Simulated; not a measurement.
# How the atoms sit in CaAlF₅

CaAlF₅ in the monoclinic space group C2/c, a = 8.718 Å, b = 6.312 Å, c = 7.349 Å and β = 115.0°. The picture shows the structure after relaxing cell and atoms with PBEsol.

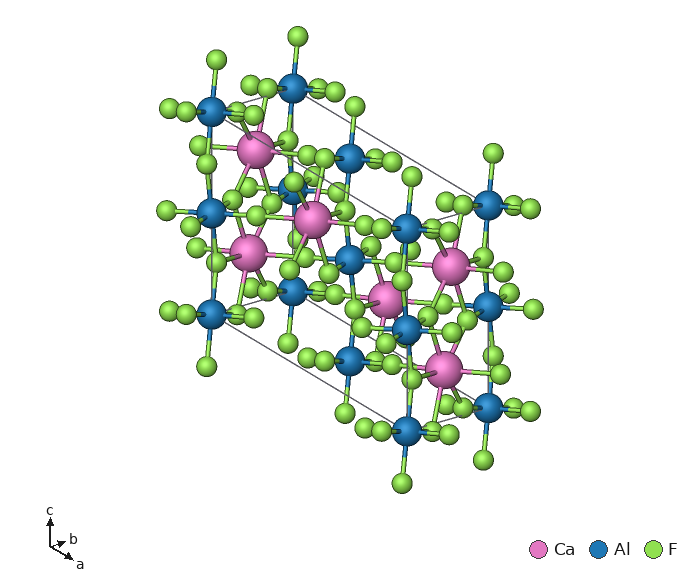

Thin lines mark the conventional cell. Atoms beyond the cell are drawn where they complete the neighbours of those inside.

Each Ca has seven F neighbours, six at 2.20–2.34 Å and one at 2.50 Å, at the corners of a distorted pentagonal bipyramid. Around each Al lie six F, at the corners of a distorted octahedron, 1.76–1.88 Å away. The AlF₆ octahedra share corners with one another. Taken together, the bonds run through the whole crystal in three dimensions.

With 4 formula units in a cell of 366.4 Å³ the density is 2.94 g/cm³. The structure is taken as given: this run doesn't tell whether it is the form that the compound takes at room conditions.

Cost of the run (cell relaxation, PBEsol, CaAlF5, 14 atoms, k-mesh 6×6×4, cutoff 420 eV): 3 min of wall time on 1 thread of Arm Neoverse V2, shared host.
